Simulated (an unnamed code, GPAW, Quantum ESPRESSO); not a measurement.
# Monolayer H-WS2: surface electronic structure, part 6 of 8

How far below the vacuum do the levels of monolayer H-WS2 lie, and where along the normal do they sit?

What experiments report for this system:
- Spin–orbit splitting, valence band splitting at K: 0.42 eV (k-resolved PEEM (microARPES), EDC fits; transferred single layer on hBN flake, annealed in UHV). “Imaging microscopic electronic contrasts at the interface of single-layer WS2 with oxide and boron nitride substrates”, 2019, arxiv:1903.10400.
- Band energy, valence band maximum at K above the local valence band maximum at Gamma: 0.2 eV (k-resolved PEEM (microARPES), EDC fits; transferred single layer; same offset found on SiO2, TiO2 and hBN; one value quoted for all three substrates (hBN, SiO2, TiO2); bands strongly broadened on the oxides). “Imaging microscopic electronic contrasts at the interface of single-layer WS2 with oxide and boron nitride substrates”, 2019, arxiv:1903.10400.
- Work function, from secondary electron onset: 4.31 eV (UPS, 21.2 eV; CVD monolayer film transferred onto Au-coated Si; supported, unintentionally doped monolayer with traces of WO3; depends on Fermi level and surface condition). “Controllable Doping Characteristics for WSxSey Monolayers Based on the Tunable S/Se Ratio”, 2023, pmc:10385163.

unnamed code, Quantum ESPRESSO 7.5 and GPAW 26.7.0; DFT, PBEsol, plane-wave PAW, default files, scalar-relativistic (the session's first sound run).

So far, gap on the k-mesh (eV): step 2 (bands by layer, PBEsol) 1.99; step 3 (with spin–orbit coupling, PBEsol spin-orbit) 1.64; step 4 (Quantum ESPRESSO: self-consistent run) 1.99.

## 8. The same cell in GPAW

This step: DFT, PBEsol, PAW datasets of GPAW, plane waves, scalar-relativistic (GPAW 26.7.0).

GPAW, with its own PAW datasets and plane waves, is a further check on the main run's cell.

run.py reads:

```python
import json
import numpy as np
from ase import Atoms
from ase.parallel import paropen
from gpaw import GPAW, PW, FermiDirac, Mixer, MixerDif, setup_paths

setup_paths.insert(0, '.')
atoms = Atoms(['S', 'W', 'S'],
              cell=[[3.124153, 0.0, 0.0], [-1.562077, 2.705596, -0.0], [0.0, -0.0, 18.130357]],
              scaled_positions=[[-0.0, -0.0, 0.586399], [0.666667, 0.333333, 0.499633], [-0.0, -0.0, 0.412931]],
              pbc=(True, True, True))
params = dict(mode=PW(420),
              xc='PBEsol',
              kpts={'size': (12, 12, 1), 'gamma': True},
              occupations=FermiDirac(0.02),
              nbands=-8,
              maxiter=200,
              txt='gs.txt',
              mixer=Mixer(0.05, 8, 80))
atoms.calc = calc = GPAW(**params)
atoms.get_potential_energy()
ef = calc.get_fermi_level()
nk, ns = len(calc.get_ibz_k_points()), calc.get_number_of_spins()
out = dict(free=atoms.get_potential_energy(force_consistent=True), ef=ef, nel=calc.get_number_of_electrons(), cell=atoms.cell[:], frac=atoms.get_scaled_positions(wrap=False),
           eig=[[calc.get_eigenvalues(k, s) for k in range(nk)] for s in range(ns)], forces=atoms.get_forces(apply_constraint=False))
out['v'] = calc.get_electrostatic_potential().mean(axis=(0, 1))
out['site_potential'] = calc.get_atomic_electrostatic_potentials()
dos = calc.dos(shift_fermi_level=False)
e = ef + np.arange(-30, 12, 0.05)
out['e'], out['dos'] = e - ef, dos.raw_dos(e, width=0.12)
kpts = [[0.333333, 0.333333, 0.0], [0.316667, 0.316667, 0.0], [0.3, 0.3, 0.0], [0.283333, 0.283333, 0.0], ..., [0.35, 0.3, 0.0]]  # list cut here
bands = calc.fixed_density(kpts=kpts, symmetry='off', txt='bands.txt', convergence={'bands': -2})
out['band_e'] = [[bands.get_eigenvalues(k, s) for k in range(len(kpts))] for s in range(ns)]
bands.write('bands.gpw', mode='all')
with paropen('out.json', 'w') as f:
    json.dump(out, f, default=lambda a: a.tolist())
```

Launch:

```sh
> gpaw-setup -f PBEsol S > setup.log
> gpaw-setup -f PBEsol W > setup.log
> OMP_NUM_THREADS=1 mpirun -n 8 gpaw python run.py > run.log
```

Numbers of over 12 decimals in the logs are rounded to 6 here.

What it wrote:

```text
__  _  _
 | _ |_)|_||  |
 |__||  | ||/\| - 26.7.0

units:  Angstrom and eV
cores:  8
OpenMP: True

Versions:

Paths:

Git-hashes:

OMP_NUM_THREADS: 1

Environment variables:
  GPAW_CPUPY:          False
  GPAW_DEBUG:          False
  GPAW_MPI_BACKEND:    cgpaw
  GPAW_MPI_OPTIONS:    None
  GPAW_NO_C_EXTENSION: False
  GPAW_NO_GPU_MPI:     False
  GPAW_TRACE:          False
  GPAW_USE_GPUS:       False

Input parameters:
  mode=PW(ecut=420.0),
  kpts=MonkhorstPack(size=(12, 12, 1), gamma=True),
  maxiter=200,
  mixer=Pulay(name='pulay', nmaxold=8, beta=0.05, weight=80, sigma=0.015, g_ss=None),
  nbands=-8,
  occupations=Occupations(name='fermi-dirac', width=0.02, fixmagmom=False),
  xc=XC(name='PBEsol')

Diagonalizing LCAO Hamiltonian
Converting LCAO to pw mode

       S

            W

       S

Atoms  # Å, Bohr magnetons
|   | symbol |        x |        y |         z |    initial magnetic moments |
|---|--------|----------|----------|-----------|-----------------------------|
| 0 |      S | 0.000000 | 0.000000 | 10.631623 | ( 0.0000,  0.0000,  0.0000) |
| 1 |      W | 1.562078 | 0.901864 |  9.058525 | ( 0.0000,  0.0000,  0.0000) |
| 2 |      S | 0.000000 | 0.000000 |  7.486586 | ( 0.0000,  0.0000,  0.0000) |

Unit cell  # Å
| periodic |         x |         y |         z |   lengths |     angles |
|----------|-----------|-----------|-----------|-----------|------------|
|      yes |  3.124153 |  0.000000 |  0.000000 |  3.124153 |  90.000000 |
|      yes | -1.562077 |  2.705596 | -0.000000 |  3.124153 |  90.000000 |
|      yes |  0.000000 | -0.000000 | 18.130357 | 18.130357 | 120.000007 |

Number of symmetries: 1
Symmetry operations  # r_c * U_cc + t_c -> r_c
|   | kind |            matrix            |
|---|------|------------------------------|
| 0 |  E   |  1, 0, 0,  0, 1, 0,  0, 0, 1 |

BZ-sampling:
  Number of BZ points: 144
  Number of IBZ points: 74

  Monkhorst-Pack size: [12, 12, 1]
  Monkhorst-Pack shift: [0.041667, 0.041667, 0.0]

K-points  # in reciprocal-cell coordinates
|     |                                coordinates |     weight |
|-----|--------------------------------------------|------------|
|   0 | ( -0.00000000,  -0.00000000,   0.00000000) | 0.00694444 |
|   1 | ( -0.00000000,   0.08333333,   0.00000000) | 0.01388889 |
|   2 | ( -0.00000000,   0.16666667,   0.00000000) | 0.01388889 |
|   3 | ( -0.00000000,   0.25000000,   0.00000000) | 0.01388889 |
|   4 | ( -0.00000000,   0.33333333,   0.00000000) | 0.01388889 |
|   5 | ( -0.00000000,   0.41666667,   0.00000000) | 0.01388889 |
|   6 | ( -0.00000000,   0.50000000,   0.00000000) | 0.00694444 |
|   7 | (  0.08333333,  -0.41666667,   0.00000000) | 0.01388889 |
|   8 | (  0.08333333,  -0.33333333,   0.00000000) | 0.01388889 |
|   9 | (  0.08333333,  -0.25000000,   0.00000000) | 0.01388889 |
| ... |                                            |            |
|  73 | (  0.50000000,   0.50000000,   0.00000000) | 0.00694444 |

Plane wave coefficients: 3010
Cutoff: 420.0 eV

Spin-components: 1 (collinear spins)
Bands:           21
Projectors:      16
Spin-degeneracy: 2
Datatype:        complex128

  Storage: CPU
  Wave functions: 74_318_496 bytes (9_289_812 per core)
  Projectors: 81_396_448 bytes (10_174_556 per core)

Parallelization:
  kpt:    8
  domain: 1
  band:   1

Density:
  Valence electrons: 26.0
  Components: 1
  Grid points: [15 15 90]
  Charge: 0.0  # |e|

Potential:
  Grid points: [15 15 90]

species:
  S:
    name:    Sulfur
    Z:       16.0
    valence: 6
    core:    10
    charge:  0.0  # [|e|]
    compensation charges:
      type: gauss
      rc: 0.24  # [Å]
      lmax: 2
    cutoffs:
      filter: 1.77  # [Å]
      core: 1.66  # [Å]
    projectors
    | kind |    occ | energy [eV] | rcut [Å] |
    |------|--------|-------------|----------|
    |   3s |  2.000 |     -17.192 |    0.974 |
    |   3p |  4.000 |      -6.978 |    0.979 |
    |    s |        |      10.020 |    0.974 |
    |    p |        |      20.234 |    0.979 |
    |    d |        |       0.000 |    0.900 |

    Using partial waves for S as LCAO basis

  W:
    name:    Tungsten
    Z:       74.0
    valence: 14
    core:    60
    charge:  0.0  # [|e|]
    compensation charges:
      type: gauss
      rc: 0.40  # [Å]
      lmax: 2
    cutoffs:
      filter: 2.36  # [Å]
      core: 3.02  # [Å]
    projectors
    | kind |    occ | energy [eV] | rcut [Å] |
    |------|--------|-------------|----------|
    |   5s |  2.000 |     -78.864 |    1.344 |
    |   6s |  2.000 |      -5.730 |    1.344 |
    |   5p |  6.000 |     -43.252 |    1.355 |
    |   6p |  0.000 |      -1.338 |    1.355 |
    |   5d |  4.000 |      -4.526 |    1.228 |
    |    d |        |      22.686 |    1.228 |

    Using partial waves for W as LCAO basis

Reference energy: -460323.169833  # eV

eigensolver:
  PPCG
  Converge bands: occupied
  niter=2

density mixing:
  Pulay-Mixer
  Linear mixing parameters: 0.05
  Old densities: 8
  Fourier metric: weight=80, sigma=0.015

occupation numbers:
  Fermi-Dirac:
    width: 0.0200  # eV

poisson solver:
  ecut: 3360.0  # eV

xc functional:
  name: PBEsol with 2 nearest neighbor stencil

convergence criteria:
- Maximum [total energy] change in last 3 cyles: 0.0005 eV / valence electron
- Maximum integral of absolute [dens]ity change: 0.0001 electrons / valence electron
- Maximum integral of absolute [eigenst]ate change: 4e-08 eV^2 / valence electron
maximum number of iterations: 200

SCF iterations
|iter     |      energy | eigst |  dens |
|---------|-------------|-------|-------|
|iter:   1|  -24.144818 | +0.21 |       |
|iter:   2|  -24.117129 | -1.36 | -1.19 |
|iter:   3|  -23.814403 | -1.47 | -1.23 |
|iter:   4|  -23.811905 | -2.95 | -1.59 |
|iter:   5|  -23.813375c| -2.72 | -1.62 |
|iter:   6|  -23.808450c| -2.75 | -1.88 |
|iter:   7|  -23.807624c| -3.55 | -2.19 |
|iter:   8|  -23.807751c| -4.33 | -2.74 |
|iter:   9|  -23.807704c| -4.56 | -2.94 |
|iter:  10|  -23.807705c| -5.38 | -3.60 |
|iter:  11|  -23.807705c| -5.94 | -3.82 |
|iter:  12|  -23.807706c| -6.26 | -3.87 |
|iter:  13|  -23.807706c| -6.96 | -4.58c|
|iter:  14|  -23.807706c| -7.28 | -4.58c|
|iter:  15|  -23.807706c| -7.59c| -5.05c|

Converged in 15 steps
Energy contributions relative to reference atoms: (reference = -460323.169833)

Energy contributions:
  Kinetic:          18.769654
  Coulomb:         -20.103219
  Zero:              0.033106
  External:          0.000000
  Xc:              -22.507247
  Entropy:          -0.000000
  Spinorbit:         0.000000
  ----------------------------
  Free energy:     -23.807706
  Extrapolated:    -23.807706

dipole moment: (-6.707498, -19.262553, 0.000072)  # |e|*Ang

Fermi level: -0.077
Eigenvalues  # (at kpt = [-0.000, -0.000, 0.000])
| band index |      eig [eV] | occ [0-2] |
|------------|---------------|-----------|
|          0 |       -74.607 |     2.000 |
|        ... |               |           |
|          5 |       -14.198 |     2.000 |
|          6 |        -7.493 |     2.000 |
|          7 |        -3.744 |     2.000 |
|          8 |        -3.744 |     2.000 |
|          9 |        -3.190 |     2.000 |
|         10 |        -2.436 |     2.000 |
|         11 |        -2.436 |     2.000 |
|         12 |        -1.138 |     2.000 |
|         13 |         2.116 |     0.000 |
|         14 |         2.116 |     0.000 |
|         15 |         2.279 |     0.000 |
|         16 |         2.279 |     0.000 |
|         17 |         4.218 |     0.000 |
|         18 |         4.577 |     0.000 |
|         19 |         4.774 |     0.000 |
|         20 |         5.584 |     0.000 |

Gap: 1.991 eV
Transition (v -> c):
  (s=0, k=52, n=12, [0.33, 0.33, 0.00]) -> (s=0, k=26, n=13, [0.17, 0.17, 0.00])
Direct/indirect transitions are different
Direct gap: 2.032 eV
Transition at: (s=0, k=52, n=12, [0.33, 0.33, 0.00])

Forces  # eV/Ang
|        x |        y |        z |
|----------|----------|----------|
|  0.00001 | -0.00001 |  0.04272 |  # S    0
| -0.00003 |  0.00002 |  0.01996 |  # W    1
|  0.00001 | -0.00001 | -0.06291 |  # S    2

```

Numbers from this step:

```yaml
free_energy: -23.81 eV
fermi_energy: -0.07735 eV
gap_on_the_k_mesh: 1.991 eV
ionisation_potential_upper_face: 5.719 eV
upper_vacuum_level_less_the_lowest_empty_level_kohn_sham_affinity: 3.727 eV
ionisation_potential_lower_face: 5.719 eV
```

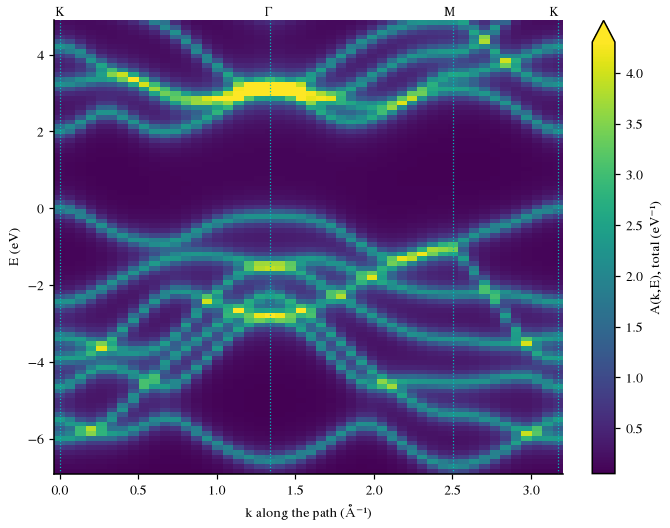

A(k,E), total over k along the path and E. Zero: valence-band maximum.

Peaks of A(k,E) at the labelled points: for each region the eleven nearest the zero at most, each over 6 % of that point's highest, and the highest may be left out; weight and spread sum the levels within three half widths or 0.3 eV, so near peaks share levels. Peaks of the spectral function, the first 40 of 73 rows:

```
point  weight on  E (eV)  A (1/eV)  weight near the peak  rms spread of levels (eV)
    K      total   -5.99     2.366                     1                          0
    K      total   -5.51     2.409                     1                          0
    K      total   -4.65     2.337                     1                          0
    K      total   -3.91      2.41                     1                          0
    K      total   -3.37     2.372                     1                          0
    K      total   -2.45     2.232                     1                          0
    K      total    0.01     2.154                     1                          0
    K      total    2.03     2.188                     1                          0
    K      total    3.25     2.222                     1                          0
    K      total    4.19     2.211                     1                          0
    K        top   -5.99     0.622                 0.257                          0
    K        top   -5.51     0.751                 0.317                          0
    K        top   -4.65     0.679                 0.289                          0
    K        top   -3.91       0.7                 0.283                          0
    K        top   -3.37     0.931                 0.406                          0
    K        top   -2.45     0.715                  0.32                          0
    K        top   -0.01     0.296                 0.135                          0
    K        top    2.03     0.124                 0.051                          0
    K        top    3.25     0.679                 0.313                          0
    K        top    4.19     0.406                  0.18                          0
    K     middle   -5.99      0.29                 0.128                          0
    K     middle   -5.53     0.149                  0.05                          0
    K     middle   -4.65     0.378                 0.162                          0
    K     middle   -3.91     0.641                 0.291                          0
    K     middle   -2.45      0.28                 0.124                          0
    K     middle    0.01     1.252                 0.587                          0
    K     middle    2.03     1.315                 0.611                          0
    K     middle    3.25     0.473                   0.2                          0
    K     middle    4.19     0.995                 0.459                          0
    Γ      total   -6.57     2.137                     1                          0
    Γ      total   -2.81     4.457                     2                          0
    Γ      total   -2.27     2.595                     1                          0
    Γ      total   -1.51      4.42                     2                          0
    Γ      total   -0.21     2.225                     1                          0
    Γ      total    3.13     6.574                     4                      0.082
    Γ        top   -6.57     0.504                 0.236                          0
    Γ        top   -2.81     0.624                 0.264                          0
    Γ        top   -2.27     0.756                 0.319                          0
    Γ        top   -1.51     0.996                 0.449                          0
    Γ        top   -0.21      0.55                 0.248                          0
```

From the valence-band maximum. The planar mean, electrostatic potential by z:

```
z (Å)  planar mean, electrostatic potential (eV)
    0                                       5.72
    2                                       5.72
    4                                       5.72
    6                                       5.24
    8                                      -7.81
   10                                      -6.59
   12                                       5.02
   14                                       5.72
   16                                       5.72
   18                                       5.72
```

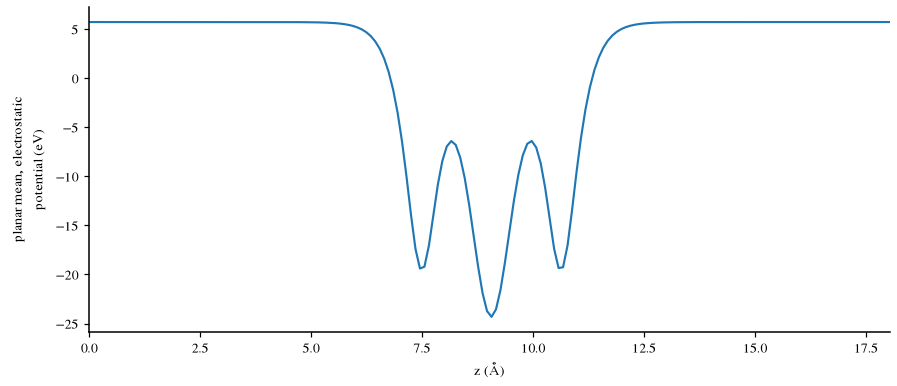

Planar mean, electrostatic potential, plotted against z.

The DOS has structure finer than the step of the table below, so its rows give means over 1 eV, whole bins alone (the curve runs from -16.2 to 5.4 eV). Peaks (eV: height): -12.4: 4.31, -5.8: 3.28, -4.4: 5.05, -3.6: 4.44, -2.0: 4.46, 2.9: 5.19, 3.4: 4.08.

DOS against E, zero at the valence-band maximum; means over each step:

```
E (eV)  DOS (states/eV/cell)
   -15                 0.203
   -14                 0.532
   -13                  2.23
   -12                  1.04
   -11                     0
   -10                     0
    -9                     0
    -8                     0
    -7                 0.205
    -6                  2.07
    -5                  1.59
    -4                  2.63
    -3                  2.05
    -2                  2.78
    -1                  2.17
     0                 0.511
     1                     0
     2                  1.09
     3                  3.60
     4                  1.87
```

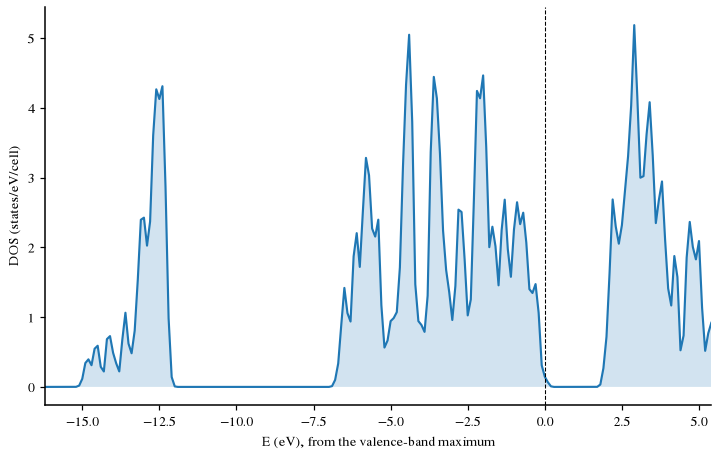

DOS, plotted against E.

Levels are drawn here with a half width of 0.15 eV, so heights of A(k,E) don't compare between steps with other widths.

[end of part 6 of 8]

[Logs are printed without paths, hosts, clocks, repeated set-up lines and the standing remarks that a program may print on its own settings, such as how far it seeks lower states.]

[Hosts, paths, dates, database ids (printed as entryN), source tags and the programs' standing remarks are cut or masked in the printed files.]

[Maps of the electrostatic potential energy from the unnamed code leave out the sawtooth potential of an applied field or a dipole correction, so their vacuum need not be flat; work functions include it.]
